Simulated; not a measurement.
# Pt: a line through a two-coordinate scan, part 2 of 2

Aim: follow the energy of Pt (P6_3/mmc, No. 194; 2 atoms in the cell) along one coordinate, lattice constant c, with the other held at lattice constant a (and b) = 2.534 Å.

DFT PBEsol, scalar-relativistic, plane waves, PAW. Earlier steps stand in the parts before.

## (7) Changed: hubbard.sites [{species: Pt, l: d, u_eff: 6.0}], hubbard.double_counting amf

This is Pt in the hcp structure; at room conditions it is fcc.

input.yaml reads:

```yaml
crystal:
  lattice:
    - [2.5344, 0.0, 0.0]
    - [-1.2672, 2.1948547833, 0.0]
    - [0.0, 0.0, 4.7069219539]
  atoms:
    - { symbol: Pt, position: [0.6666666667, 0.3333333333, 0.75] }
    - { symbol: Pt, position: [0.3333333333, 0.6666666667, 0.25] }
basis:
  ecutwfc: 420
kpoints:
  mp_grid: { grid: [18, 18, 10] }
hamiltonian:
  xc: pbesol
  hubbard: { sites: [{ species: Pt, l: d, u_eff: 6.0 }], double_counting: amf }
scf:
  occupations: { method: gaussian, width: 0.15 }
output:
  forces: true
  eigenvalues: true
  stress: true
```

Run with:

```bash
> dft run input.yaml --threads 1 --pin off --max-ram 2048MiB --backend cpu --events-out ev --progress --plain --runs-dir out
```

What it wrote:

```text
Warning: RAYON_NUM_THREADS=1 ignored (pool sized by the plan → 1); use --threads N
Pt: projections on atomic orbitals take those of the free atom [Kr 4d10 4f14] 5s2 5p6 5d9 6s1, of charge +0.00 (hamiltonian.pseudopotentials.projection_atoms); the dataset's partial waves leave at most 9.1e-5 of an orbital's norm unspanned inside its sphere
Engine: dft, aarch64-unknown-linux-gnu
Pseudopotentials: kind: paw
Pseudopotential: Pt, paw, valence charge 18, recommended cutoff 420 eV (normal), Pt.paw
Functional definition: PBEsol
  exchange = pbesol_x
  correlation = pbesol_c
Crystal: 2 atoms, lattice volume = 26.183 Å³
Basis set: ecut = 420 eV, 513 PW (Γ), exchange–correlation on 36×36×64 points (8 copies of the dense FFT grid, shifted against one another)
Bands: 22, of which v1, the nominal top of the filled ones, is band 18 counted from 1 (17 counted from 0)
Symmetry: 24 space group operations
Space group: P63/mmc (ITA 194), of the structure as read, at distance tolerance 3.0e-5 Å
k-points: 222 of 3240
Non-local potential: Pt, projectors of the file, l = 0: 3, l = 1: 2, l = 2: 2, l = 3: 1
PAW form: soft (Blöchl's): semilocal exchange-correlation on the pseudo side does not see the compensation charge
PAW frozen core: Pt, regenerated for the run's functional, and the local potential with it (the file was generated under x = pbe(κ = 0.804, μ = 0.2195149727645171), c = pbe(β = 0.06672455060314922))
PAW one-centre angular grid: Pt, 590 points (default); XC on 64 Gauss nodes
Initial density: superposition of atomic densities (chi_scale 0.1, normalization cell)
Initial wavefunctions: pseudopotential atomic-orbital guess
Functional: x = pbesol(κ = 0.804, μ = 0.12345679012345678), c = pbesol(β = 0.046)
SCF iter   1: F=—  HF=-24767.358434 eV  |F-HF|=—  |Δ(HF+E_count)|=         —  Δρ=9.85e-2  dr2=1.99e0  ethr=3.10e-3  ⟨swp⟩=4.8  Hψ=18895  notcnv=0
preconditioner: auto → Kerker (q_TF=auto, 2.877 Å⁻¹)  [metal: Δε(μ)=0.017 eV  Ē_g=10.951 eV  σ=0.150 eV  W_gap=0.06  n_scr=10 (ndim 8)  ℏωp=32.5 eV  f_vac=0.000  D(μ)=1.81/eV (n_scr^D=22)]
SCF iter   2: F=—  HF=-24766.932514 eV  |F-HF|=—  |Δ(HF+E_count)|=   4.26e-1  Δρ=5.09e-2  dr2=4.70e-1  ethr=3.10e-3  ⟨swp⟩=2.9  Hψ=9534  notcnv=0  defer=22
SCF iter   3: F=—  HF=-24766.835224 eV  |F-HF|=—  |Δ(HF+E_count)|=   9.73e-2  Δρ=7.99e-3  dr2=6.65e-3  ethr=1.31e-3  ⟨swp⟩=2.0  Hψ=7884  notcnv=0  defer=22
SCF iter   4: F=—  HF=-24766.835714 eV  |F-HF|=—  |Δ(HF+E_count)|=   4.91e-4  Δρ=1.10e-3  dr2=2.11e-4  ethr=1.85e-5  ⟨swp⟩=2.0  Hψ=9419  notcnv=0  defer=22
SCF iter   5: F=—  HF=-24766.835697 eV  |F-HF|=—  |Δ(HF+E_count)|=   1.75e-5  Δρ=2.88e-4  dr2=1.27e-5  ethr=5.86e-7  ⟨swp⟩=2.4  Hψ=8562  notcnv=0  defer=22
SCF iter   6: F=—  HF=-24766.835700 eV  |F-HF|=—  |Δ(HF+E_count)|=   3.25e-6  Δρ=5.77e-5  dr2=5.68e-7  ethr=3.51e-8  ⟨swp⟩=2.3  Hψ=7610  notcnv=0  defer=22
SCF iter   7: F=-24766.835700 eV  HF=-24766.835700 eV  |F-HF|=1.30e-9  |Δ(HF+E_count)|=   1.51e-8  Δρ=1.17e-5  dr2=1.89e-8  ethr=2.78e-10  ⟨swp⟩=5.2  Hψ=20524  notcnv=0
SCF 1 converged in 7 iterations: F = -24766.835700 eV  dr2 = 1.89e-8
SCF converged after 7 iterations
Free energy (F): -24766.835700 eV
Harris-Foulkes:  -24766.835700 eV  (|F-HF|=1.30e-9)
Internal energy: -24766.819538 eV  (E = F + TS)
E sigma→0 (E₀):  -24766.827619 eV
Entropy (-TS):   -0.016162 eV (-8.081 meV/atom)
Fermi energy:    27.958361 eV
--- Per-component energies (eV) ---
  E_band       = -122.820150
  E_kinetic    = 1291.704790
  E_local      = -2581.109394  (includes V_loc(G=0)·N_el)
  E_nonlocal   = 406.597583
  E_hartree    = 978.899275
  E_xc         = -526.615366
  E_vxc        = -612.666683  (∫ρ·V_xc dr)
  E_hubbard    = -0.216398  (on-site DFT+U / exact-exchange correction)
  E_vhub       = -0.432773  (the Hubbard potential's part of the band-sum identity)
  E_paw        = -18634.403062  (= ΣΔE_a)
  E_vpaw       = -584.712571  (= ΣTr[D̂ρ^β])
  E_aug_tail   = 0.000399  (compensation charges beyond the density's cutoff)
  E_ewald      = -5702.251328
  E_core_change = 0.573962  (= ΣΔE_core)
  E_smearing   = -0.016162  (= −TS)
  E_closure    = 0.000000  (closes the sum)
  Σ components = -24766.835700   (vs F -24766.835700, Δ=0.00e0)
DFT+U double counting: amf (around mean field; hamiltonian.hubbard.double_counting)
--- Forces (eV/Å), atoms counted from 1 ---
  atom   1  Pt     0.00000000     0.00000000    -0.00000000
  atom   2  Pt     0.00000000    -0.00000000     0.00000000
  max |Σ_I F_I| component: 4.63e-17 eV/Å
--- Stress (GPa, compression-positive) ---
       80.543977       0.000000      -0.000000
        0.000000      80.543977      -0.000000
       -0.000000      -0.000000      40.040959
  P = ⅓ Tr σ = 67.0430 GPa (670.430 kbar)
--- Band table (eV; the first three rows and the last of 222) ---
  k-point 0: bands = ["-71.2223", "-71.1850", "-25.4857", "-25.1294", "-25.1294", "-25.0796", "-25.0796", "-24.9458", "15.9631", "18.5736", "22.1152", "23.4909", "23.4909", "23.8643", "23.8643", "25.5999", "25.5999", "25.7271", "27.2687", "27.2687", "32.9751", "42.2674"]
  k-point 1: bands = ["-71.2215", "-71.1860", "-25.4728", "-25.1282", "-25.1282", "-25.0808", "-25.0808", "-24.9594", "16.0527", "18.5576", "22.1040", "23.4822", "23.4822", "23.8414", "23.8414", "25.3734", "25.6613", "25.6613", "27.2469", "27.2469", "33.4748", "41.9333"]
  k-point 2: bands = ["-71.2190", "-71.1889", "-25.4354", "-25.1246", "-25.1246", "-25.0844", "-25.0844", "-24.9986", "16.3125", "18.4978", "22.0814", "23.4651", "23.4651", "23.7786", "23.7786", "24.5528", "25.8310", "25.8310", "27.1774", "27.1774", "34.7335", "41.5193"]
  k-point 221: bands = ["-71.1155", "-71.1155", "-25.7880", "-25.7880", "-25.7639", "-25.7639", "-25.0435", "-25.0435", "21.0191", "21.0191", "21.6791", "21.6791", "23.1951", "23.1951", "24.3734", "24.3734", "27.6353", "27.6353", "35.7150", "35.7150", "35.8906", "35.8906"]
Occupation matrices written to <dir>
```

It took 20 s on 1 thread of Arm Neoverse N1, shared host; peak memory 0.41 GiB.

| run | ending | energy change | pressure (GPa) | gap (eV) | force (eV/Å) | cycles | time |
| --- | --- | --- | --- | --- | --- | --- | --- |
| step 6 | converged | 0 | 66.6 | 0.00 | 0.00 | 6 | 8.9 s |
| variant | converged | -89.9 meV/atom (U changed: no physical gain or loss) | 67.0 | 0.00 | 0.00 | 7 | 20 s |

Changing the Hubbard U moves the energy by -89.9 meV/atom, and the pressure goes from 66.6 to 67.0 GPa. The U term adds an energy of its own, so the shift says nothing about which run is better. Cost: 7 SCF cycles against 6, 20 s against 8.9 s.

## (8) Point (2.534 Å, 4.785 Å)

input.yaml reads:

```yaml
crystal:
  lattice:
    - [2.5344, 0.0, 0.0]
    - [-1.2672, 2.1948547833, 0.0]
    - [0.0, 0.0, 4.7854]
  atoms:
    - { symbol: Pt, position: [0.6666666667, 0.3333333333, 0.75] }
    - { symbol: Pt, position: [0.3333333333, 0.6666666667, 0.25] }
basis:
  ecutwfc: 420
kpoints:
  mp_grid: { grid: [18, 18, 10] }
hamiltonian:
  xc: pbesol
scf:
  occupations: { method: gaussian, width: 0.15 }
output:
  forces: true
  stress: true
  eigenvalues: true
```

Run with:

```bash
> dft run input.yaml --threads 1 --pin off --max-ram 2048MiB --backend cpu --events-out ev --progress --plain --runs-dir out
```

What it wrote:

```text
[... 27 lines left out ...]
SCF 1 converged in 6 iterations: F = -24766.735509 eV  dr2 = 3.75e-9
SCF converged after 6 iterations
Free energy (F): -24766.735509 eV
Harris-Foulkes:  -24766.735509 eV  (|F-HF|=1.82e-10)
Internal energy: -24766.712960 eV  (E = F + TS)
E sigma→0 (E₀):  -24766.724235 eV
Entropy (-TS):   -0.022549 eV (-11.275 meV/atom)
Fermi energy:    27.254311 eV
--- Per-component energies (eV) ---
  E_band       = -139.959608
  E_kinetic    = 1290.429814
  E_local      = -2634.659866  (includes V_loc(G=0)·N_el)
  E_nonlocal   = 406.715001
  E_hartree    = 997.030352
  E_xc         = -526.052432
  E_vxc        = -611.922649  (∫ρ·V_xc dr)
  E_paw        = -18634.330448  (= ΣΔE_a)
  E_vpaw       = -584.580824  (= ΣTr[D̂ρ^β])
  E_aug_tail   = 0.000406  (compensation charges beyond the density's cutoff)
  E_ewald      = -5666.419751
  E_core_change = 0.573962  (= ΣΔE_core)
  E_smearing   = -0.022549  (= −TS)
  E_closure    = 0.000000  (closes the sum)
  Σ components = -24766.735509   (vs F -24766.735509, Δ=0.00e0)
--- Forces (eV/Å), atoms counted from 1 ---
  atom   1  Pt     0.00000000     0.00000000     0.00000000
  atom   2  Pt     0.00000000    -0.00000000     0.00000000
  max |Σ_I F_I| component: 2.78e-17 eV/Å
--- Stress (GPa, compression-positive) ---
       77.282877      -0.000000       0.000000
       -0.000000      77.282877       0.000000
        0.000000       0.000000      23.907400
  P = ⅓ Tr σ = 59.4911 GPa (594.911 kbar)
--- Band table (eV; the first three rows and the last of 222) ---
  k-point 0: bands = ["-71.7211", "-71.6927", "-25.9870", "-25.6064", "-25.6064", "-25.5644", "-25.5644", "-25.5096", "15.5757", "17.9827", "21.3546", "22.7012", "22.7012", "23.0376", "23.0376", "25.0856", "25.6214", "25.6214", "27.1371", "27.1371", "31.9595", "41.4252"]
  k-point 1: bands = ["-71.7204", "-71.6934", "-25.9756", "-25.6053", "-25.6053", "-25.5654", "-25.5654", "-25.5216", "15.6603", "17.9686", "21.3479", "22.6994", "22.6994", "23.0207", "23.0207", "24.7265", "25.6708", "25.6708", "27.1129", "27.1129", "32.4581", "41.1949"]
  k-point 2: bands = ["-71.7184", "-71.6954", "-25.9425", "-25.6024", "-25.6024", "-25.5684", "-25.5684", "-25.5563", "15.9049", "17.9152", "21.3385", "22.6979", "22.6979", "22.9741", "22.9741", "23.9046", "25.8100", "25.8100", "27.0382", "27.0382", "33.6985", "40.7993"]
  k-point 221: bands = ["-71.6163", "-71.6163", "-26.2676", "-26.2676", "-26.2470", "-26.2470", "-25.5809", "-25.5809", "20.9010", "20.9010", "21.4221", "21.4221", "22.4120", "22.4120", "23.7757", "23.7757", "26.9943", "26.9943", "35.1146", "35.1146", "35.2496", "35.2496"]
```

Wall time 9.1 s (1 thread of Arm Neoverse N1, shared host); peak memory 0.36 GiB.

That is 399 meV/atom from the zero.

## (9) The run at (2.534 Å, 4.864 Å)

input.yaml: that of step 8 with these lines changed.

```diff
@@ -4,3 +4,3 @@
     - [-1.2672, 2.1948547833, 0.0]
-    - [0.0, 0.0, 4.7854]
+    - [0.0, 0.0, 4.8638]
   atoms:
```

Run with:

```bash
> dft run input.yaml --threads 1 --pin off --max-ram 2048MiB --backend cpu --events-out ev --progress --plain --runs-dir out
```

What it wrote:

```text
[... 28 lines left out ...]
SCF 1 converged in 6 iterations: F = -24766.787554 eV  dr2 = 2.46e-9
SCF converged after 6 iterations
Free energy (F): -24766.787554 eV
Harris-Foulkes:  -24766.787554 eV  (|F-HF|=1.12e-9)
Internal energy: -24766.764562 eV  (E = F + TS)
E sigma→0 (E₀):  -24766.776058 eV
Entropy (-TS):   -0.022992 eV (-11.496 meV/atom)
Fermi energy:    26.672766 eV
--- Per-component energies (eV) ---
  E_band       = -157.542200
  E_kinetic    = 1289.153058
  E_local      = -2687.548887  (includes V_loc(G=0)·N_el)
  E_nonlocal   = 406.637953
  E_hartree    = 1014.957726
  E_xc         = -525.561143
  E_vxc        = -611.271415  (∫ρ·V_xc dr)
  E_paw        = -18634.210528  (= ΣΔE_a)
  E_vpaw       = -584.431725  (= ΣTr[D̂ρ^β])
  E_aug_tail   = 0.000426  (compensation charges beyond the density's cutoff)
  E_ewald      = -5630.767130
  E_core_change = 0.573962  (= ΣΔE_core)
  E_smearing   = -0.022992  (= −TS)
  E_closure    = -0.000000  (closes the sum)
  Σ components = -24766.787554   (vs F -24766.787554, Δ=0.00e0)
--- Forces (eV/Å), atoms counted from 1 ---
  atom   1  Pt     0.00000000     0.00000000     0.00000000
  atom   2  Pt     0.00000000    -0.00000000     0.00000000
  max |Σ_I F_I| component: 0.00e0 eV/Å
--- Stress (GPa, compression-positive) ---
       72.618767       0.000000       0.000000
        0.000000      72.618767       0.000000
        0.000000       0.000000      14.584538
  P = ⅓ Tr σ = 53.2740 GPa (532.740 kbar)
--- Band table (eV; the first three rows and the last of 222) ---
  k-point 0: bands = ["-72.2293", "-72.2055", "-26.4486", "-26.1157", "-26.1157", "-26.0805", "-26.0805", "-26.0268", "15.1974", "17.5138", "20.8054", "22.2234", "22.2234", "22.5247", "22.5247", "24.4949", "25.2228", "25.2228", "26.5963", "26.5963", "31.0343", "40.5903"]
  k-point 1: bands = ["-72.2287", "-72.2061", "-26.4385", "-26.1148", "-26.1148", "-26.0813", "-26.0813", "-26.0374", "15.2771", "17.4974", "20.8028", "22.2228", "22.2228", "22.5104", "22.5104", "24.1459", "25.2661", "25.2661", "26.5729", "26.5729", "31.5207", "40.4115"]
  k-point 2: bands = ["-72.2270", "-72.2078", "-26.4092", "-26.1123", "-26.1123", "-26.0838", "-26.0838", "-26.0680", "15.5076", "17.4383", "20.8047", "22.2242", "22.2242", "22.4708", "22.4708", "23.3504", "25.3888", "25.3888", "26.5017", "26.5017", "32.7281", "40.0256"]
  k-point 221: bands = ["-72.1268", "-72.1268", "-26.7742", "-26.7742", "-26.7589", "-26.7589", "-26.0757", "-26.0757", "20.5503", "20.5503", "21.0112", "21.0112", "21.9339", "21.9339", "23.2312", "23.2312", "26.3930", "26.3930", "34.5447", "34.5447", "34.6150", "34.6150"]
```

It took 9.9 s on 1 thread of Arm Neoverse N1, shared host; peak memory 0.36 GiB.

On the map this point reads 373 meV/atom.

## (10) The run at (2.534 Å, 4.942 Å)

input.yaml: that of step 9 with these lines changed.

```diff
@@ -4,3 +4,3 @@
     - [-1.2672, 2.1948547833, 0.0]
-    - [0.0, 0.0, 4.8638]
+    - [0.0, 0.0, 4.9423]
   atoms:
@@ -20 +20,5 @@
   eigenvalues: true
+  write_density: true
+  write_potential: true
+  elf: true
+  volumetric_format: npy
```

Run with:

```bash
> dft run input.yaml --threads 1 --pin off --max-ram 2048MiB --backend cpu --events-out ev --progress --plain --runs-dir out
```

What it wrote:

```text
[... 28 lines left out ...]
SCF 1 converged in 6 iterations: F = -24766.816290 eV  dr2 = 2.51e-9
SCF converged after 6 iterations
Free energy (F): -24766.816290 eV
Harris-Foulkes:  -24766.816290 eV  (|F-HF|=1.11e-9)
Internal energy: -24766.791905 eV  (E = F + TS)
E sigma→0 (E₀):  -24766.804097 eV
Entropy (-TS):   -0.024385 eV (-12.192 meV/atom)
Fermi energy:    26.109046 eV
--- Per-component energies (eV) ---
  E_band       = -174.646021
  E_kinetic    = 1288.002216
  E_local      = -2740.822231  (includes V_loc(G=0)·N_el)
  E_nonlocal   = 406.584966
  E_hartree    = 1033.281311
  E_xc         = -525.102584
  E_vxc        = -610.663060  (∫ρ·V_xc dr)
  E_paw        = -18634.112326  (= ΣΔE_a)
  E_vpaw       = -584.313877  (= ΣTr[D̂ρ^β])
  E_aug_tail   = 0.000421  (compensation charges beyond the density's cutoff)
  E_ewald      = -5595.197640
  E_core_change = 0.573962  (= ΣΔE_core)
  E_smearing   = -0.024385  (= −TS)
  E_closure    = 0.000000  (closes the sum)
  Σ components = -24766.816290   (vs F -24766.816290, Δ=0.00e0)
--- Forces (eV/Å), atoms counted from 1 ---
  atom   1  Pt     0.00000000     0.00000000     0.00000000
  atom   2  Pt     0.00000000    -0.00000000     0.00000000
  max |Σ_I F_I| component: 2.78e-17 eV/Å
--- Stress (GPa, compression-positive) ---
       68.382688      -0.000000       0.000000
       -0.000000      68.382688       0.000000
        0.000000       0.000000       6.747616
  P = ⅓ Tr σ = 47.8377 GPa (478.377 kbar)
--- Band table (eV; the first three rows and the last of 222) ---
  k-point 0: bands = ["-72.7231", "-72.7033", "-26.9000", "-26.6110", "-26.6110", "-26.5815", "-26.5815", "-26.5279", "14.8288", "17.0524", "20.2795", "21.7562", "21.7562", "22.0259", "22.0259", "23.9316", "24.8290", "24.8290", "26.0723", "26.0723", "30.1414", "39.7599"]
  k-point 1: bands = ["-72.7226", "-72.7037", "-26.8911", "-26.6103", "-26.6103", "-26.5822", "-26.5822", "-26.5372", "14.9039", "17.0341", "20.2806", "21.7566", "21.7566", "22.0138", "22.0138", "23.5915", "24.8672", "24.8672", "26.0500", "26.0500", "30.6166", "39.6043"]
  k-point 2: bands = ["-72.7212", "-72.7052", "-26.8652", "-26.6082", "-26.6082", "-26.5843", "-26.5843", "-26.5642", "15.1210", "16.9704", "20.2927", "21.7599", "21.7599", "21.9801", "21.9801", "22.8199", "24.9755", "24.9755", "25.9827", "25.9827", "31.7932", "39.2153"]
  k-point 221: bands = ["-72.6227", "-72.6227", "-27.2677", "-27.2677", "-27.2563", "-27.2563", "-26.5561", "-26.5561", "20.2083", "20.2083", "20.6098", "20.6098", "21.4680", "21.4680", "22.7015", "22.7015", "25.8060", "25.8060", "33.9976", "33.9976", "34.0081", "34.0081"]
```

Run time: 14 s. Hardware: 1 thread of Arm Neoverse N1, shared host; peak memory 0.37 GiB.

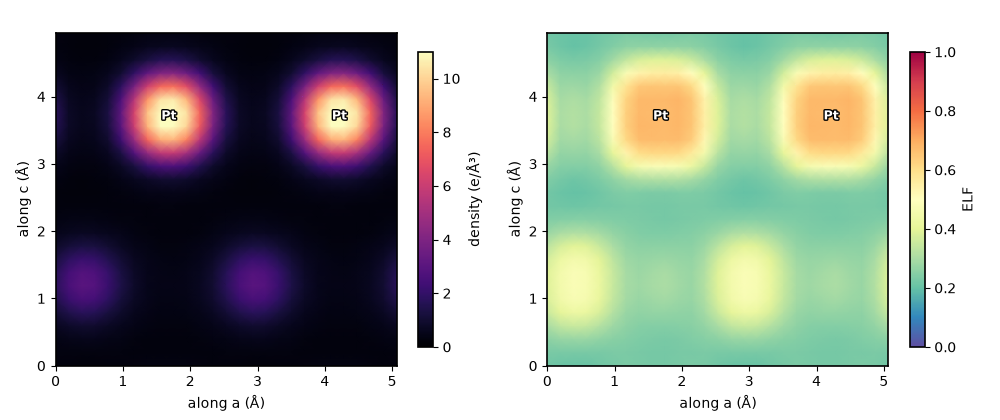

Density (left) and ELF (right) in a lattice plane of the grid's cell (edges 2.53 and 4.94 Å, at 0.333 of the third edge), which holds Pt. Only atoms in the plane are labelled. Both are smooth fields of the valence electrons: close to the nuclei they are not physical.

Energy on the map's scale: 359 meV/atom.

## (11) What came out

What follows sums up all 2 parts.

| lattice constant c (Å) | step | energy (meV/atom) | slope (meV/atom per Å) | pressure (GPa) |
| --- | --- | --- | --- | --- |
| 4.472 | 3 | 663 | −1352 | 94.6 |
| 4.550 | 4 | 568 | −1067 | 84.0 |
| 4.628 | 5 | 494 | −819 | 74.8 |
| 4.707 | 6 | 439 | −604 | 66.6 |
| 4.785 | 8 | 399 | −415 | 59.5 |
| 4.864 | 9 | 373 | −253 | 53.3 |
| 4.942 | 10 | 359 | −117 | 47.8 |

Energies count from the relaxed crystal. Slopes come from the forces (and the stress, where the cell changes), not from differences of energies.

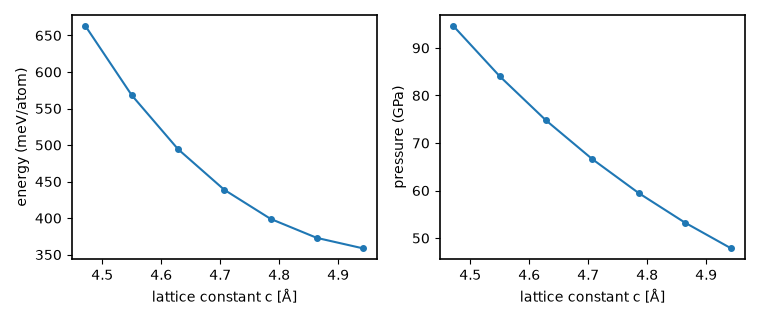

Energy and pressure along the line.

| run | outcome |
| --- | --- |
| step 7, run with hubbard.sites [{species: Pt, l: d, u_eff: 6.0}], hubbard.double_counting amf (against step 6) | -89.9 meV/atom; the pressure goes from 66.6 to 67.0 GPa |

In words: Along this line the energy keeps falling to 4.942 Å, the edge of the range. The highest point computed, at 4.472 Å, lies 304 meV/atom above the lowest. This is one cut through a surface in two coordinates; the map's lowest point lies off it. The runs treat Pt without spin-orbit coupling.
